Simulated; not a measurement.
**AlN (P6_3mc): Ge_Al, q = 0**

How does the lattice of AlN (P6_3mc) respond to Ge_Al at charge 0, and which states lie at the filling edge? The model is a cell of 72 host atoms with 1 Al taken out and 1 Ge put in.

Main program and level: unnamed code; plane-wave PAW DFT, r2SCAN and HSE06; relaxation and single points of a defect supercell.

## (1) Set-up

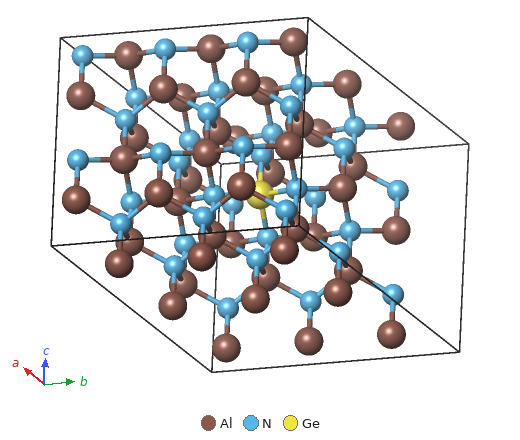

The cell as given, from a free direction (aluminium brown, nitrogen blue, germanium yellow). Some periodic images of atoms are drawn too.

The cell holds 72 atoms: 35 Al, 36 N and 1 Ge. Cell: a = 9.320 Å, b = 9.320 Å, c = 9.956 Å, α = 90.0°, β = 90.0°, γ = 120.0°. It derives from AlN (space group P6_3mc). Nearest the centre at fractional (0.444, 0.556, 0.500): Ge34 at 0.00 Å, N11 at 1.89 Å, N43 at 1.89 Å, N35 at 1.89 Å, N40 at 1.90 Å, Al9 at 3.07 Å, Al13 at 3.07 Å, Al41 at 3.07 Å.

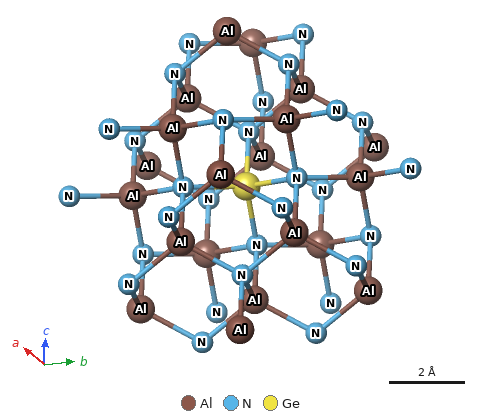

The atoms within 5 Å of the centre.

Coordinates:

```xyz
72
Lattice="9.3196 0.0000 0.0000 -4.6598 8.0710 0.0000 0.0000 0.0000 9.9565" Properties=species:S:1:pos:R:3 pbc="T T T"
Al    1.5533    0.8968    2.4852
Al    0.0000    1.7936    4.9743
N     1.5533    0.8968    4.3848
N     0.0000    1.7936    1.8957
Al    1.5533    0.8968    7.4634
Al    0.0000    1.7936    9.9525
N     1.5533    0.8968    9.3631
N     0.0000    1.7936    6.8739
Al    0.0000    3.5871    2.4852
Al   -1.5533    4.4839    4.9743
N     0.0000    3.5871    4.3848
N    -1.5533    4.4839    1.8957
Al    0.0000    3.5871    7.4634
Al   -1.5533    4.4839    9.9525
N     0.0000    3.5871    9.3631
N    -1.5533    4.4839    6.8739
Al   -1.5533    6.2774    2.4852
Al   -3.1065    7.1742    4.9743
N    -1.5533    6.2774    4.3848
N    -3.1065    7.1742    1.8957
Al   -1.5533    6.2774    7.4634
Al   -3.1065    7.1742    9.9525
N    -1.5533    6.2774    9.3631
N    -3.1065    7.1742    6.8739
Al    4.6598    0.8968    2.4852
Al    3.1065    1.7936    4.9743
N     4.6598    0.8968    4.3848
N     3.1065    1.7936    1.8957
Al    4.6598    0.8968    7.4634
Al    3.1065    1.7936    9.9525
N     4.6598    0.8968    9.3631
N     3.1065    1.7936    6.8739
Al    3.1065    3.5871    2.4852
Ge    1.5533    4.4839    4.9743
N     3.1065    3.5871    4.3848
N     1.5533    4.4839    1.8957
Al    3.1065    3.5871    7.4634
Al    1.5533    4.4839    9.9525
N     3.1065    3.5871    9.3631
N     1.5533    4.4839    6.8739
Al    1.5533    6.2774    2.4852
Al    0.0000    7.1742    4.9743
N     1.5533    6.2774    4.3848
N     0.0000    7.1742    1.8957
Al    1.5533    6.2774    7.4634
Al    0.0000    7.1742    9.9525
N     1.5533    6.2774    9.3631
N     0.0000    7.1742    6.8739
Al    7.7663    0.8968    2.4852
Al    6.2130    1.7936    4.9743
N     7.7663    0.8968    4.3848
N     6.2130    1.7936    1.8957
Al    7.7663    0.8968    7.4634
Al    6.2130    1.7936    9.9525
N     7.7663    0.8968    9.3631
N     6.2130    1.7936    6.8739
Al    6.2130    3.5871    2.4852
Al    4.6598    4.4839    4.9743
N     6.2130    3.5871    4.3848
N     4.6598    4.4839    1.8957
Al    6.2130    3.5871    7.4634
Al    4.6598    4.4839    9.9525
N     6.2130    3.5871    9.3631
N     4.6598    4.4839    6.8739
Al    4.6598    6.2774    2.4852
Al    3.1065    7.1742    4.9743
N     4.6598    6.2774    4.3848
N     3.1065    7.1742    1.8957
Al    4.6598    6.2774    7.4634
Al    3.1065    7.1742    9.9525
N     4.6598    6.2774    9.3631
N     3.1065    7.1742    6.8739
```

Known beforehand: the electronic dielectric constant, (4.49, 4.49, 4.72), and the static one, (8.15, 8.15, 9.65), computed on the host (DFPT, PBEsol, on the r2SCAN cell), and a cell off the functional's own equilibrium shifts the ionic part.

The cell's shortest repeat is 9.3 Å.

The run is spin-polarised, with the moment locked to 1 μB.

## (2) Geometry, r2SCAN

Each atom starts 0.05 Å or so off its site in a random direction: a symmetric start keeps its symmetry, and would miss off-centre moves and Jahn–Teller distortions. Forces are taken at one point at (¼, ¼, ¼). The electron count is odd, so at least one spin is unpaired; this run locks the moment at 1 μB.

Input file q0_M1.relax/input.yaml:

```yaml
crystal:
  lattice:
    - [3.10652185, 3.0e-08, 0.0]
    - [-1.55326095, 2.69032682, 0.0]
    - [0.0, 0.0, 4.97823886]
  atoms:
    - { symbol: Al, position: [0.666667, 0.333333, 0.499203] }
    - { symbol: Al, position: [0.333333, 0.666667, 0.999203] }
    - { symbol: "N", position: [0.666667, 0.333333, 0.880797] }
    - { symbol: "N", position: [0.333333, 0.666667, 0.380797] }
  supercell: [3, 3, 2]
  defects: [{ substitution: { at: 33, symbol: Ge } }]
basis:
  ecutwfc: 500
  xc_grid: 2
hamiltonian:
  xc: r2scan
  pseudopotentials: { kind: paw, paw: { folder: soft_1 } }
kpoints:
  mp_grid: { grid: [1, 1, 1], shift: [0.25, 0.25, 0.25] }
magnetization:
  spin_polarized: true
  initial_magnetization: 1
  spin_locking: { lock_magnetization: hard }
scf:
  occupations: { method: fixed }
  max_iter: 60
output:
  forces: true
  charged_corrections:
    epsilon: [4.49, 4.49, 4.72]
    static_epsilon: [8.15, 8.15, 9.65]
    defect_position: [0.444444, 0.555556, 0.499602]
relax:
  f_tol: 0.02
  max_steps: 60
  random_displacement: { amplitude: 0.05, seed: 6134 }
checkpoint:
  write: "../q0_M1.relax.run"
  compress: false
  write_wavefunctions: true
  write_every: 100000
```

Run with:

```sh
> dft run input.yaml --threads 8 --pin off --max-ram 18841MiB --backend cpu --events-out ev --progress --plain --runs-dir out
```

Numbers of over 12 decimals in the logs are rounded to 6 here.

The log of the run:

```text
[... repeated set-up lines and file paths are left out, and long positions are rounded to six places ...]
Warning: This run holds its total moment fixed (magnetization.spin_locking.lock_magnetization: hard) and mixes its density by anderson or broyden (scf.mixing.algorithm, typed or taken by auto). [...]
Engine: dft, aarch64-unknown-linux-gnu
Pseudopotentials: kind: paw
Pseudopotential: Al, paw, valence charge 3, recommended cutoff 500 eV (meta_gga), soft_1/Al.paw
Pseudopotential: N, paw, valence charge 5, recommended cutoff 500 eV (meta_gga), soft_1/N.paw
Pseudopotential: Ge, paw, valence charge 14, recommended cutoff 500 eV (meta_gga), soft_1/Ge.paw
Functional definition: r2SCAN
  parameter k0 = 0.174
  parameter k1 = 0.065
  parameter a1 = 4.9479
  exchange = r2scan_x(k0 = k0, k1 = k1, a1 = a1)
  correlation = r2scan_c
Crystal: 72 atoms, lattice volume = 748.907 Å³
Basis set: ecut = 500 eV, 18913 PW (Γ), exchange–correlation on 144×144×150 points (8 copies of the dense FFT grid, shifted against one another)
Bands: 222, of which v1, the nominal top of the filled ones, is band 150 counted from 1 (149 counted from 0)
Symmetry: 1 space group operations
k-points: 1
Non-local potential: Al, projectors of the file, l = 0: 2, l = 1: 2, l = 2: 1
Non-local potential: N, projectors of the file, l = 0: 2, l = 1: 2, l = 2: 1
Non-local potential: Ge, projectors of the file, l = 0: 2, l = 1: 2, l = 2: 3, l = 3: 1
PAW form: soft (Blöchl's): semilocal exchange-correlation on the pseudo side does not see the compensation charge
PAW frozen core: Al, regenerated for the run's functional (the file was generated under x = pbe(κ = 0.804, μ = 0.219515), c = pbe(β = 0.066725))
PAW frozen core: N, regenerated for the run's functional (the file was generated under x = pbe(κ = 0.804, μ = 0.219515), c = pbe(β = 0.066725))
PAW frozen core: Ge, regenerated for the run's functional (the file was generated under x = pbe(κ = 0.804, μ = 0.219515), c = pbe(β = 0.066725))
PAW one-centre angular grid: Al, 302 points (default); XC on 160 Gauss nodes
PAW one-centre angular grid: N, 302 points (default); XC on 160 Gauss nodes
PAW one-centre angular grid: Ge, 590 points (default); XC on 160 Gauss nodes
Initial density: superposition of atomic densities (chi_scale 0.1, normalization cell, long waves kept (reshape's long-wave potential 0.04 eV rms))
Starting moments: Σ|m| = 1 μB on 72 of 72 sites
Initial wavefunctions: pseudopotential atomic-orbital guess
Functional: x = r2scan, c = r2scan; τ floored in thin density (d = 2e-4 eV/Å³)
SCF iter   1: F=—  HF=-37218.323298 eV  |F-HF|=—  |Δ(HF+E_count)|=         —  Δρ=6.79e-2 (↑6.77e-2 ↓6.79e-2)  dr2=1.69e2  dr2_τ=4.88e0  dr2_m=6.99e-3  M=1.000 μB ∫|m|=1.008 μB  β_m=1.20  ethr=3.10e-3  ⟨swp⟩=4.0  Hψ=1506  notcnv=0  defer=136
preconditioner: auto → Resta (q_TF=auto, 2.341 Å⁻¹)  ε∞=3.3  [insulator: Δε(μ)=0.582 eV  Ē_g=15.263 eV  n_scr=162 (ndim 8)  ℏωp=23.1 eV  f_vac=0.000  ε∞_Penn≈3.3]
spin=Collinear: Resta preconditioning applied to the charge; magnetization (m = ρ↑ − ρ↓) channel mixes plain (no charge-response kernel on spin).
SCF iter   2: F=—  HF=-37184.517870 eV  |F-HF|=—  |Δ(HF+E_count)|=    3.38e1  Δρ=3.50e-2 (↑3.50e-2 ↓3.50e-2)  dr2=4.49e1  dr2_τ=3.79e-1  dr2_m=1.04e-2  M=1.000 μB ∫|m|=1.093 μB  β_m=1.20  ethr=3.10e-3  ⟨swp⟩=3.0  Hψ=769  notcnv=0  defer=138  κ⁻¹=1.0e0(r=1)
SCF iter   3: F=—  HF=-37180.197206 eV  |F-HF|=—  |Δ(HF+E_count)|=    4.32e0  Δρ=1.77e-2 (↑1.77e-2 ↓1.76e-2)  dr2=5.78e0  dr2_τ=5.96e-2  dr2_m=1.68e-3  M=1.000 μB ∫|m|=1.193 μB  β_m=1.20  ethr=3.10e-3  ⟨swp⟩=2.0  Hψ=761  notcnv=0  defer=138  κ⁻¹=5.9e-2(r=2)
SCF iter   4: F=—  HF=-37180.808658 eV  |F-HF|=—  |Δ(HF+E_count)|=   6.11e-1  Δρ=1.17e-2 (↑1.17e-2 ↓1.17e-2)  dr2=2.11e0  dr2_τ=2.99e-2  dr2_m=4.00e-4  M=1.000 μB ∫|m|=1.175 μB  β_m=1.20  ethr=1.93e-3  ⟨swp⟩=2.0  Hψ=390  notcnv=0  defer=140  κ⁻¹=6.2e-3(r=3)
SCF iter   5: F=—  HF=-37180.997162 eV  |F-HF|=—  |Δ(HF+E_count)|=   1.89e-1  Δρ=1.47e-3 (↑1.47e-3 ↓1.44e-3)  dr2=4.59e-2  dr2_τ=9.80e-4  dr2_m=6.27e-4  M=1.000 μB ∫|m|=1.145 μB  β_m=1.20  ethr=7.04e-4  ⟨swp⟩=2.0  Hψ=323  notcnv=0  defer=137  κ⁻¹=9.4e-5(r=4)
SCF iter   6: F=—  HF=-37180.998620 eV  |F-HF|=—  |Δ(HF+E_count)|=   1.46e-3  Δρ=7.76e-4 (↑7.76e-4 ↓7.59e-4)  dr2=1.12e-2  dr2_τ=1.97e-4  dr2_m=2.86e-4  M=1.000 μB ∫|m|=1.147 μB  β_m=1.20  ethr=1.53e-5  ⟨swp⟩=3.5  Hψ=694  notcnv=0  defer=141  κ⁻¹=5.0e-5(r=5)
SCF iter   7: F=—  HF=-37181.001485 eV  |F-HF|=—  |Δ(HF+E_count)|=   2.87e-3  Δρ=5.19e-4 (↑5.19e-4 ↓5.00e-4)  dr2=4.14e-3  dr2_τ=6.74e-5  dr2_m=5.35e-5  M=1.000 μB ∫|m|=1.149 μB  β_m=1.20  ethr=3.75e-6  ⟨swp⟩=2.5  Hψ=682  notcnv=0  defer=141  κ⁻¹=1.8e-5(r=6)
SCF iter   8: F=—  HF=-37181.001567 eV  |F-HF|=—  |Δ(HF+E_count)|=   8.12e-5  Δρ=2.92e-4 (↑2.89e-4 ↓2.92e-4)  dr2=1.35e-3  dr2_τ=1.99e-5  dr2_m=1.53e-5  M=1.000 μB ∫|m|=1.149 μB  β_m=1.20  ethr=1.38e-6  ⟨swp⟩=3.0  Hψ=618  notcnv=0  defer=141  κ⁻¹=6.6e-6(r=7)
SCF iter   9: F=—  HF=-37181.001954 eV  |F-HF|=—  |Δ(HF+E_count)|=   3.88e-4  Δρ=8.13e-5 (↑7.33e-5 ↓8.13e-5)  dr2=1.48e-4  dr2_τ=2.88e-6  dr2_m=2.88e-6  M=1.000 μB ∫|m|=1.150 μB  β_m=1.20  ethr=4.51e-7  ⟨swp⟩=2.0  Hψ=533  notcnv=0  defer=141  κ⁻¹=1.0e-6(r=8)
SCF iter  10: F=—  HF=-37181.001976 eV  |F-HF|=—  |Δ(HF+E_count)|=   2.20e-5  Δρ=3.50e-5 (↑3.50e-5 ↓3.39e-5)  dr2=2.43e-5  dr2_τ=3.83e-7  dr2_m=1.80e-7  M=1.000 μB ∫|m|=1.149 μB  β_m=1.20  ethr=4.96e-8  ⟨swp⟩=2.0  Hψ=666  notcnv=0  defer=141  κ⁻¹=5.1e-7(r=8)
SCF iter  11: F=—  HF=-37181.001966 eV  |F-HF|=—  |Δ(HF+E_count)|=   9.79e-6  Δρ=2.00e-5 (↑1.99e-5 ↓2.00e-5)  dr2=6.77e-6  dr2_τ=1.88e-7  dr2_m=1.20e-7  M=1.000 μB ∫|m|=1.149 μB  β_m=1.20  ethr=3.34e-9  ⟨swp⟩=3.5  Hψ=1051  notcnv=0  κ⁻¹=1.7e-6(r=8)
SCF iter  12: F=-37181.001963 eV  HF=-37181.001963 eV  |F-HF|=4.74e-7  |Δ(HF+E_count)|=   3.36e-6  Δρ=9.55e-6 (↑9.55e-6 ↓9.02e-6)  dr2=1.23e-6  dr2_τ=3.44e-8  dr2_m=2.89e-8  M=1.000 μB ∫|m|=1.149 μB  ethr=2.26e-9  ⟨swp⟩=3.5  Hψ=1046  notcnv=0
SCF 1 converged in 12 iterations: F = -37181.001963 eV  dr2 = 1.23e-6
  greatest PAW one-centre occupation: 0.998 electrons in one spin orbital (limit 2), on the Ge atom at site 33 (counted from 0), in its partial waves of l = 2
relax step   1: F+E_penalty+E_count = -37181.00196254 eV  Δ(F+E_penalty+E_count) = +0.000e0 eV  max|allowed force component| = 2.206e0 eV/Å  Δτ_max = 0.0000 Å  (12 SCF iters, dr2 threshold 1.00e-5 eV, accepted)
[... the SCF cycles and remarks between the steps are left out from here to the last step ...]
[...]
relax step   7: F+E_penalty+E_count = -37183.54756330 eV  Δ(F+E_penalty+E_count) = +3.091e-3 eV  max|allowed force component| = 2.714e-1 eV/Å  Δτ_max = 0.0213 Å  (8 SCF iters, dr2 threshold 6.30e-7 eV, rejected (line search))
relax step   8: F+E_penalty+E_count = -37183.55157964 eV  Δ(F+E_penalty+E_count) = -9.252e-4 eV  max|allowed force component| = 2.462e-2 eV/Å  Δτ_max = 0.0105 Å  (9 SCF iters, accepted)
relax step   9: F+E_penalty+E_count = -37183.55161833 eV  Δ(F+E_penalty+E_count) = -3.869e-5 eV  max|allowed force component| = 3.290e-2 eV/Å  Δτ_max = 0.0081 Å  (8 SCF iters, accepted)
SCF iter   1: F=—  HF=-37183.552374 eV  |F-HF|=—  |Δ(HF+E_count)|=         —  Δρ=8.16e-5 (↑8.04e-5 ↓8.16e-5)  dr2=1.96e-4  dr2_τ=2.07e-4  dr2_m=3.31e-6  M=1.000 μB ∫|m|=1.184 μB  β_m=1.20  ethr=6.69e-7  ⟨swp⟩=4.0  Hψ=855  notcnv=0  defer=141
SCF iter   2: F=—  HF=-37183.552344 eV  |F-HF|=—  |Δ(HF+E_count)|=   3.01e-5  Δρ=5.99e-5 (↑5.99e-5 ↓5.98e-5)  dr2=1.13e-4  dr2_τ=2.70e-7  dr2_m=5.12e-8  M=1.000 μB ∫|m|=1.184 μB  β_m=1.20  ethr=6.54e-8  ⟨swp⟩=2.5  Hψ=714  notcnv=0  defer=128  κ⁻¹=1.0e0(r=1)
SCF iter   3: F=—  HF=-37183.552335 eV  |F-HF|=—  |Δ(HF+E_count)|=   8.36e-6  Δρ=2.67e-5 (↑2.66e-5 ↓2.67e-5)  dr2=2.02e-5  dr2_τ=1.26e-7  dr2_m=6.34e-8  M=1.000 μB ∫|m|=1.184 μB  β_m=1.20  ethr=3.78e-8  ⟨swp⟩=2.5  Hψ=564  notcnv=0  defer=128  κ⁻¹=1.7e-1(r=2)
SCF iter   4: F=—  HF=-37183.551804 eV  |F-HF|=—  |Δ(HF+E_count)|=   5.32e-4  Δρ=1.06e-5 (↑1.02e-5 ↓1.06e-5)  dr2=1.60e-6  dr2_τ=1.61e-8  dr2_m=1.34e-8  M=1.000 μB ∫|m|=1.184 μB  β_m=1.20  ethr=6.76e-9  ⟨swp⟩=2.0  Hψ=551  notcnv=0  defer=128  κ⁻¹=2.3e-3(r=3)
SCF iter   5: F=—  HF=-37183.551804 eV  |F-HF|=—  |Δ(HF+E_count)|=   3.15e-7  Δρ=5.54e-6 (↑5.54e-6 ↓5.25e-6)  dr2=4.10e-7  dr2_τ=4.53e-9  dr2_m=8.13e-9  M=1.000 μB ∫|m|=1.184 μB  β_m=1.20  ethr=5.34e-10  ⟨swp⟩=2.5  Hψ=570  notcnv=0  defer=128  κ⁻¹=1.1e-3(r=4)
SCF iter   6: F=—  HF=-37183.551804 eV  |F-HF|=—  |Δ(HF+E_count)|=   1.27e-7  Δρ=1.84e-6 (↑1.78e-6 ↓1.84e-6)  dr2=5.17e-8  dr2_τ=7.45e-10  dr2_m=1.68e-9  M=1.000 μB ∫|m|=1.184 μB  β_m=1.20  ethr=3.34e-11  ⟨swp⟩=2.0  Hψ=1174  notcnv=0  κ⁻¹=2.0e-4(r=5)
SCF iter   7: F=-37183.551804 eV  HF=-37183.551804 eV  |F-HF|=6.82e-9  |Δ(HF+E_count)|=   2.76e-8  Δρ=6.43e-7 (↑6.28e-7 ↓6.43e-7)  dr2=6.00e-9  dr2_τ=1.03e-10  dr2_m=7.61e-11  M=1.000 μB ∫|m|=1.184 μB  ethr=1.73e-11  ⟨swp⟩=3.0  Hψ=1040  notcnv=0
SCF 10 converged in 7 iterations: F = -37183.551804 eV  dr2 = 6.00e-9
relax step  10: F+E_penalty+E_count = -37183.55180398 eV  Δ(F+E_penalty+E_count) = -1.857e-4 eV  max|allowed force component| = 3.619e-3 eV/Å  Δτ_max = 0.0031 Å  (7 SCF iters, accepted)
NSCF: frozen V_eff on 1 k-points
the band table was solved once a step of the walk had ended and its energy, with any forces and stress, was formed, with the checks that follow a solve (2376 applications of the Hamiltonian). They found nothing against the state; [...]
iter 1 solved again at ethr=2.04e-12 eV; its pass at ethr=3.10e-3 eV (dr2=6.09e-9 eV) is discarded
SCF iter   1: F=—  HF=-37183.551804 eV  |F-HF|=—  |Δ(HF+E_count)|=         —  Δρ=6.43e-7 (↑6.28e-7 ↓6.43e-7)  dr2=6.00e-9  dr2_τ=1.03e-10  dr2_m=7.60e-11  M=1.000 μB ∫|m|=1.184 μB  β_m=1.20  ethr=2.04e-12  ⟨swp⟩=2.5  Hψ=1535  notcnv=0
SCF iter   2: F=-37183.551804 eV  HF=-37183.551804 eV  |F-HF|=4.18e-9  |Δ(HF+E_count)|=   3.77e-9  Δρ=4.69e-7 (↑4.58e-7 ↓4.69e-7)  dr2=3.15e-9  dr2_τ=4.79e-11  dr2_m=5.59e-12  M=1.000 μB ∫|m|=1.184 μB  ethr=2.01e-12  ⟨swp⟩=2.0  Hψ=751  notcnv=0
SCF 11 converged in 2 iterations: F = -37183.551804 eV  dr2 = 3.15e-9
NSCF: frozen V_eff on 1 k-points
the band table was solved once a step of the walk had ended and its energy, with any forces and stress, was formed, with the checks that follow a solve (1585 applications of the Hamiltonian). They found nothing against the state; [...]
SCF converged after 2 iterations
Stability not checked: this state was not tested for a lower state beside it, because the mixer in use, unlike msr1, does not test its closes by its own steps (another_mixer; see scf.mixing.algorithm and scf.lower_state_search)
Magnetization: 1.0000 μB (150.0000 up, 149.0000 down)
Absolute magnetization: 1.1609 μB (∫|ρ↑−ρ↓|, with the PAW one-centre terms)
Spin contamination: 0.0056 ħ² per cell (⟨S²⟩ above its minimum at these occupations)
Per-site moments (μB) at R_I (Å): [(0.000254915, 0.776861), (0.000192923, 0.778958), (0.00764987, 0.777074), [... 69 left out ...]
Free energy (F): -37183.551804 eV
Harris-Foulkes:  -37183.551804 eV  (|F-HF|=4.18e-9)
Internal energy: -37183.551804 eV  (E = F + TS)
E sigma→0 (E₀):  -37183.551804 eV
Fermi energy:    10.875953 (↑ 10.875953, ↓ 6.797456) eV
--- Per-component energies (eV) ---
  E_band       = 280.400017
  E_kinetic    = 5749.834697
  E_local      = -10401.981353  (includes V_loc(G=0)·N_el)
  E_nonlocal   = 1783.359593
  E_hartree    = 4195.508368
  E_xc         = -3497.972809
  E_vxc        = -4281.867121  (∫ρ·V_xc dr)
  E_paw        = -23332.773184  (= ΣΔE_a)
  E_vpaw       = -1188.721492  (= ΣTr[D̂ρ^β])
  E_aug_tail   = 0.000379  (compensation charges beyond the density's cutoff)
  E_vtau       = 228.758816  (kinetic-family band-sum trace: ∫τ·v_τ [+ j·A + Jᵃ·Aᵃ] dr)
  E_ewald      = -11675.273617
  E_core_change = -4.253877  (= ΣΔE_core)
  E_smearing   = -0.000000  (= −TS)
  E_closure    = -0.000000  (closes the sum)
  Σ components = -37183.551804   (vs F -37183.551804, Δ=0.00e0)
--- Forces (eV/Å), atoms counted from 1 ---
  atom   1  Al    -0.00101727    -0.00027659     0.00075676
  atom   2  Al     0.00359034     0.00182307     0.00064532
  [... 6 atoms left out ...]
  atom   9  Al    -0.00015206    -0.00029607     0.00144309
  [... 1 atom left out ...]
  atom  11  N     -0.00052787     0.00181276    -0.00129789
  [... 1 atom left out ...]
  atom  13  Al    -0.00019627    -0.00164885     0.00108569
  [... 20 atoms left out ...]
  atom  34  Ge    -0.00135239    -0.00166422    -0.00024367
  atom  35  N      0.00287308    -0.00105239    -0.00165438
  [... 1 atom left out ...]
  atom  37  Al     0.00215749    -0.00288652     0.00110660
  [... 2 atoms left out ...]
  atom  40  N     -0.00179700     0.00076483    -0.00104492
  atom  41  Al     0.00016979    -0.00122259     0.00098381
  [... 1 atom left out ...]
  atom  43  N     -0.00318841    -0.00107129    -0.00069694
  [... 1 atom left out ...]
  atom  45  Al     0.00131195     0.00128073     0.00202444
  [... 27 atoms left out ...]
  max |Σ_I F_I| component: 5.99e-3 eV/Å
--- Band table (eV) ---
  k-point 0 ↑: bands = ["-16.4500", "-16.4473", "-16.4199", "-16.3594", [... 214 left out ...] "17.8798", "17.9132", "18.0172", "18.1341"]
  k-point 0 ↓: bands = ["-16.4065", "-16.4031", "-16.3018", "-16.2702", [... 214 left out ...] "17.8962", "17.9404", "18.0645", "18.2023"]
--- Relaxed structure (10 steps of the walk, 9 accepted, 0 SCFs on fresh bases) ---
  F+E_penalty+E_count = -37183.55180398 eV   max|allowed force component| = 3.619e-3 eV/Å
  atoms:
    - { symbol: Al, position: [0.223077, 0.111912, 0.249361] }
    - { symbol: Al, position: [0.112462, 0.223575, 0.500106] }
    [... 6 atoms left out ...]
    - { symbol: Al, position: [0.219457, 0.444128, 0.243417] }
    [... 1 atom left out ...]
    - { symbol: N, position: [0.206236, 0.441808, 0.430793] }
    [... 1 atom left out ...]
    - { symbol: Al, position: [0.222000, 0.445701, 0.753629] }
    [... 20 atoms left out ...]
    - { symbol: Ge, position: [0.433212, 0.533154, 0.506223] }
    - { symbol: N, position: [0.568909, 0.442680, 0.431241] }
    [... 1 atom left out ...]
    - { symbol: Al, position: [0.558233, 0.445769, 0.753715] }
    [... 2 atoms left out ...]
    - { symbol: N, position: [0.448809, 0.562421, 0.707623] }
    - { symbol: Al, position: [0.554080, 0.773865, 0.250404] }
    [... 1 atom left out ...]
    - { symbol: N, position: [0.550090, 0.766409, 0.443801] }
    [... 1 atom left out ...]
    - { symbol: Al, position: [0.559531, 0.784640, 0.755225] }
    [... 27 atoms left out ...]
```

Run time: 2.7 min. Hardware: 8 threads of Arm Neoverse V1, shared host; peak memory 2.8 GiB.

(Continued in part 2 of 2.)

[Logs are printed without paths, hosts, clocks, repeated set-up lines and the standing remarks that a program may print on its own settings, such as how far it seeks lower states.]

[Hosts, paths, dates, database ids (printed as entryN), source tags and the programs' standing remarks are cut or masked in the printed files.]

[A defect's name tells the site on which it was built; relaxed atoms can leave that site.]

[For some hosts the program warned that the k-mesh of the response run may be too coarse for force constants and the static dielectric constant; such warnings are not shown here.]
